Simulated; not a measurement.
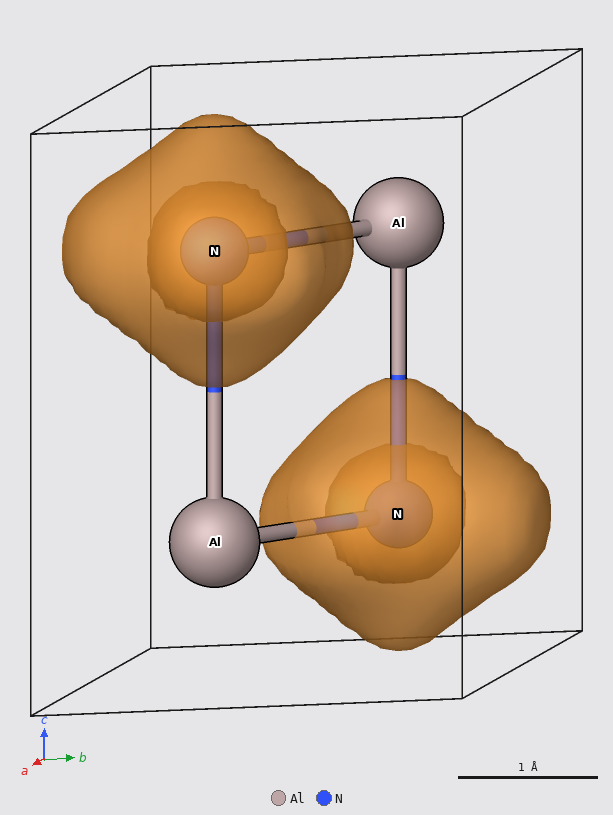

*AlN. Isosurface of the electron localisation function at 0.75 (orange), seen slightly off an axis. Only the valence region is drawn (cores and ρ < 0.01 e/Å³ removed). Sticks mark near contacts.*

Space group P6₃/mmc; a structure from a database of computed crystals, not necessarily the ambient phase; computed pressure about 7 GPa in this cell; PAW files of the earlier set (soft_1).

All numbers below come from an electronic-structure code, DFT PBEsol, scalar-relativistic, plane waves, PAW.

The calculation's input:

```
crystal:
  lattice:
    - [3.2222, 0.0, 0.0]
    - [-1.6111, 2.7905070561, 0.0]
    - [0.0, 0.0, 4.2642]
  atoms:
    - { symbol: Al, position: [0.3333333333, 0.6666666667, 0.75] }
    - { symbol: Al, position: [0.6666666667, 0.3333333333, 0.25] }
    - { symbol: "N", position: [0.3333333333, 0.6666666667, 0.25] }
    - { symbol: "N", position: [0.6666666667, 0.3333333333, 0.75] }
basis:
  ecutwfc: 520.0
kpoints:
  mp_grid: { grid: [9, 9, 6] }
hamiltonian:
  xc: pbesol
  pseudopotentials: { kind: paw, paw: { folder: soft_1 } }
scf:
  occupations: { method: gaussian, width: 0.05 }
output:
  forces: true
  stress: true
  eigenvalues: true
  write_density: true
  write_potential: true
  elf: true
  volumetric_format: npy
```

Command:

```sh
dft run input.yaml --threads 1 --pin off --max-ram 2048MiB --backend cpu --events-out ev --progress --plain --runs-dir out
```

Below, planes, directions and counts refer to the conventional cell (a = 3.22 Å, b = 3.22 Å, c = 4.26 Å, α = 90.00°, β = 90.00°, γ = 120.00°).

Describe the localisation domains.

At this value the surface marks out two regions on N in which the atom's valence shell and bonds are merged, counted in one cell of 4 atoms. Regions shared between cells count once.

Values along the shortest contacts:
Al–N (1.86 Å): the ELF peaks at about 0.90 in the valence shell of N, 0.8 Å from its nucleus, and is about 0.85 at the midpoint. Al–N (2.13 Å): the ELF peaks at about 0.85 in the valence shell of N, 0.8 Å from its nucleus, and is about 0.70 at the midpoint.

The PBEsol single point behind this (4 atoms in its input) needed 0.81 s of wall time on one thread of AMD EPYC 9R45 (Zen 5), with a peak memory of 0.38 GiB. The host was shared, and the program was a development build.
